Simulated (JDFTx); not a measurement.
# Band-structure run of CdF₂

- system: CdF₂ (Fm-3m, 3 atoms in the cell)
- method: Kohn-Sham DFT of a periodic cell, PBEsol, PseudoDojo-SR-PBEsol-0.4.1-standard, no spin polarisation (JDFTx 1.7.0 (patched build))

The structure derives from an entry of the Crystallography Open Database.

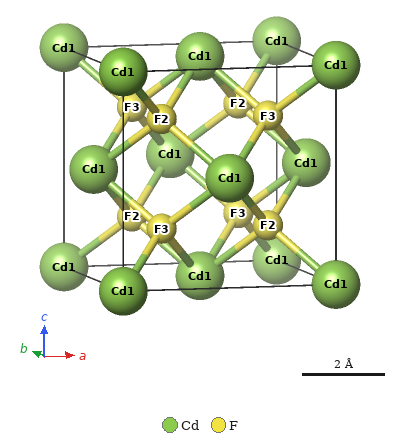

The structure as given in the input (ball-and-stick view of the cell 4 times as large as that of the calculation, set on its symmetry axes, seen slightly off an axis; atoms are numbered from 1 in the order of the input). An atom can appear more than once, as a periodic image. Near neighbours in the periodic cell (some may lie outside the picture): Cd has 8 F at 2.33 Å; F has 4 Cd at 2.33 Å.

## Results in brief

- outcome: converged
- space group (tolerance 0.01 Å): Fm-3m (225)
- electrons treated: 34
- gap on the band path: 2.96 eV
- hardware: 1 thread of AMD EPYC (Zen 3), 32 GiB of memory available, shared host
- wall time: 45 s
- peak memory: 0.17 GiB

## The input
```
lattice \
    0.0000000000     2.6940000000     2.6940000000 \
    2.6940000000     0.0000000000     2.6940000000 \
    2.6940000000     2.6940000000     0.0000000000
latt-scale 1.889726124626 1.889726124626 1.889726124626
coords-type Lattice
ion Cd     0.0000000000     0.0000000000     0.0000000000 1
ion F      0.7500000000     0.7500000000     0.7500000000 1
ion F      0.2500000000     0.2500000000     0.2500000000 1

ion-species pseudo/Cd.upf
ion-species pseudo/F.upf
elec-cutoff 51 408
elec-ex-corr gga-PBEsol
elec-smearing Fermi 0.0018374661
elec-n-bands 24
electronic-minimize nIterations 30 energyDiffThreshold 1e-06
davidson-band-ratio 1.3
forces-output-coords Cartesian
include path.kpoints
symmetries none
fix-electron-density run.$VAR

dump-name bands.$VAR
dump End Ecomponents EigStats BandEigs Kpoints Forces
```

## File path.kpoints
```
kpoint +0.0000000000 +0.0000000000 +0.0000000000 0.020000000000
kpoint +0.0714285714 +0.0000000000 +0.0714285714 0.020000000000
kpoint +0.1428571429 +0.0000000000 +0.1428571429 0.020000000000
kpoint +0.2142857143 +0.0000000000 +0.2142857143 0.020000000000
kpoint +0.2857142857 +0.0000000000 +0.2857142857 0.020000000000
kpoint +0.3571428571 +0.0000000000 +0.3571428571 0.020000000000
kpoint +0.4285714286 +0.0000000000 +0.4285714286 0.020000000000
kpoint +0.5000000000 +0.0000000000 +0.5000000000 0.020000000000
kpoint +0.5000000000 +0.0833333333 +0.5833333333 0.020000000000
kpoint +0.5000000000 +0.1666666667 +0.6666666667 0.020000000000
kpoint +0.5000000000 +0.2500000000 +0.7500000000 0.020000000000
kpoint +0.4375000000 +0.3125000000 +0.7500000000 0.020000000000
kpoint +0.3750000000 +0.3750000000 +0.7500000000 0.020000000000
kpoint +0.3281250000 +0.3281250000 +0.6562500000 0.020000000000
kpoint +0.2812500000 +0.2812500000 +0.5625000000 0.020000000000
kpoint +0.2343750000 +0.2343750000 +0.4687500000 0.020000000000
kpoint +0.1875000000 +0.1875000000 +0.3750000000 0.020000000000
kpoint +0.1406250000 +0.1406250000 +0.2812500000 0.020000000000
kpoint +0.0937500000 +0.0937500000 +0.1875000000 0.020000000000
kpoint +0.0468750000 +0.0468750000 +0.0937500000 0.020000000000
kpoint +0.0000000000 +0.0000000000 +0.0000000000 0.020000000000
kpoint +0.0833333333 +0.0833333333 +0.0833333333 0.020000000000
kpoint +0.1666666667 +0.1666666667 +0.1666666667 0.020000000000
kpoint +0.2500000000 +0.2500000000 +0.2500000000 0.020000000000
kpoint +0.3333333333 +0.3333333333 +0.3333333333 0.020000000000
kpoint +0.4166666667 +0.4166666667 +0.4166666667 0.020000000000
kpoint +0.5000000000 +0.5000000000 +0.5000000000 0.020000000000
kpoint +0.5250000000 +0.4500000000 +0.5250000000 0.020000000000
kpoint +0.5500000000 +0.4000000000 +0.5500000000 0.020000000000
kpoint +0.5750000000 +0.3500000000 +0.5750000000 0.020000000000
kpoint +0.6000000000 +0.3000000000 +0.6000000000 0.020000000000
kpoint +0.6250000000 +0.2500000000 +0.6250000000 0.020000000000
kpoint +0.5625000000 +0.2500000000 +0.6875000000 0.020000000000
kpoint +0.5000000000 +0.2500000000 +0.7500000000 0.020000000000
kpoint +0.5000000000 +0.2916666667 +0.7083333333 0.020000000000
kpoint +0.5000000000 +0.3333333333 +0.6666666667 0.020000000000
kpoint +0.5000000000 +0.3750000000 +0.6250000000 0.020000000000
kpoint +0.5000000000 +0.4166666667 +0.5833333333 0.020000000000
kpoint +0.5000000000 +0.4583333333 +0.5416666667 0.020000000000
kpoint +0.5000000000 +0.5000000000 +0.5000000000 0.020000000000
kpoint +0.4791666667 +0.4791666667 +0.5416666667 0.020000000000
kpoint +0.4583333333 +0.4583333333 +0.5833333333 0.020000000000
kpoint +0.4375000000 +0.4375000000 +0.6250000000 0.020000000000
kpoint +0.4166666667 +0.4166666667 +0.6666666667 0.020000000000
kpoint +0.3958333333 +0.3958333333 +0.7083333333 0.020000000000
kpoint +0.3750000000 +0.3750000000 +0.7500000000 0.020000000000
kpoint +0.6250000000 +0.2500000000 +0.6250000000 0.020000000000
kpoint +0.5833333333 +0.1666666667 +0.5833333333 0.020000000000
kpoint +0.5416666667 +0.0833333333 +0.5416666667 0.020000000000
kpoint +0.5000000000 +0.0000000000 +0.5000000000 0.020000000000
```

Launched with:
```bash
jdftx -c 1 -i bands.in -o bands.out
```

## The program's output
```
*************** JDFTx 1.7.0 (patched build) ***************

Input parsed successfully to the following command list (including defaults):
[... the input with its defaults ...]

---------- Initializing the Grid ----------
R =
[            0      5.09092      5.09092  ]
[      5.09092            0      5.09092  ]
[      5.09092      5.09092            0  ]
unit cell volume = 263.888
G =
[  -0.617097   0.617097   0.617097  ]
[   0.617097  -0.617097   0.617097  ]
[   0.617097   0.617097  -0.617097  ]
Minimum fftbox size, Smin = [  68  68  68  ]
Chosen fftbox size, S = [  70  70  70  ]

---------- Initializing tighter grid for wavefunction operations ----------
R =
[            0      5.09092      5.09092  ]
[      5.09092            0      5.09092  ]
[      5.09092      5.09092            0  ]
unit cell volume = 263.888
G =
[  -0.617097   0.617097   0.617097  ]
[   0.617097  -0.617097   0.617097  ]
[   0.617097   0.617097  -0.617097  ]
Minimum fftbox size, Smin = [  48  48  48  ]
Chosen fftbox size, S = [  48  48  48  ]

---------- Exchange Correlation functional ----------
Initalized PBEsol GGA exchange.
Initalized PBEsol GGA correlation.

---------- Setting up pseudopotentials ----------
Width of ionic core gaussian charges (only for fluid interactions / plotting) set to 0

Reading pseudopotential file 'pseudo/Cd.upf':
  'Cd' pseudopotential, 'PBESOL' functional
  Generated using ONCVPSP code by D. R. Hamann
  20 valence electrons, 4 orbitals, 6 projectors, 1001 radial grid points, with lMax = 2
    4S    l: 0   occupation:  2.0   eigenvalue: -3.888393
    4P    l: 1   occupation:  6.0   eigenvalue: -2.458287
    4D    l: 2   occupation: 10.0   eigenvalue: -0.431057
    5S    l: 0   occupation:  2.0   eigenvalue: -0.209481
  Core radius for overlap checks: 1.32 bohrs.

Reading pseudopotential file 'pseudo/F.upf':
  'F' pseudopotential, 'PBESOL' functional
  Generated using ONCVPSP code by D. R. Hamann
  7 valence electrons, 2 orbitals, 5 projectors, 832 radial grid points, with lMax = 2
    2S    l: 0   occupation:  2.0   eigenvalue: -1.092210
    2P    l: 1   occupation:  5.0   eigenvalue: -0.406148
  Core radius for overlap checks: 1.56 bohrs.

Initialized 2 species with 3 total atoms.

Folded 50 k-points by 1x1x1 to 50 k-points.

---------- Setting up k-points, bands, fillings ----------
No reducable k-points.
Computing the number of bands and number of electrons
Calculating initial fillings.
nElectrons:  34.000000   nBands: 24   nStates: 50

----- Setting up reduced wavefunction bases (one per k-point) -----
average nbasis = 4589.280 , ideal nbasis = 4590.591

---------- Setting up ewald sum ----------
Optimum gaussian width for ewald sums = 2.161118 bohr.
Real space sum over 1331 unit cells with max indices [  5  5  5  ]
Reciprocal space sum over 3375 terms with max indices [  7  7  7  ]

---------- Allocating electronic variables ----------
Reading n from file 'run.n' ... done
Initializing wave functions:  linear combination of atomic orbitals
Note: number of bands (24) exceeds available atomic orbitals (18)

----------- Band structure minimization -------------
Minimization will be done independently for each quantum number.

---- Minimization of quantum number:     0  [ +0.0000000 +0.0000000 +0.0000000 ]  0.040000000 ----
BandDavidson: Iter:   0  Eband: -0.090111830620298
BandDavidson: Iter:   1  Eband: -0.128938231842232  dEband: -3.882640e-02
BandDavidson: Iter:   2  Eband: -0.138420988497293  dEband: -9.482757e-03
BandDavidson: Iter:   3  Eband: -0.140506230865931  dEband: -2.085242e-03
[... 653 lines of inner loops ...]
BandDavidson: Iter:  10  Eband: -0.144497710950645  dEband: -1.171461e-06
BandDavidson: Iter:  11  Eband: -0.144498373135079  dEband: -6.621844e-07
BandDavidson: Converged (dEband<1.000000e-06)
	FillingsUpdate:  mu: +0.296587577  nElectrons: 34.000000

Dumping 'bands.eigStats' ...
	eMin: -3.377433 at state 0 ( [ +0.000000 +0.000000 +0.000000 ] spin 0 )
	HOMO: +0.235237 at state 10 ( [ +0.500000 +0.250000 -0.250000 ] spin 0 )
	mu  : +0.296588
	LUMO: +0.343832 at state 0 ( [ +0.000000 +0.000000 +0.000000 ] spin 0 )
	eMax: +1.037299 at state 14 ( [ +0.281250 +0.281250 -0.437500 ] spin 0 )
	HOMO-LUMO gap: +0.108595
	Optical gap  : +0.126501 at state 0 ( [ +0.000000 +0.000000 +0.000000 ] spin 0 )
Done!
```
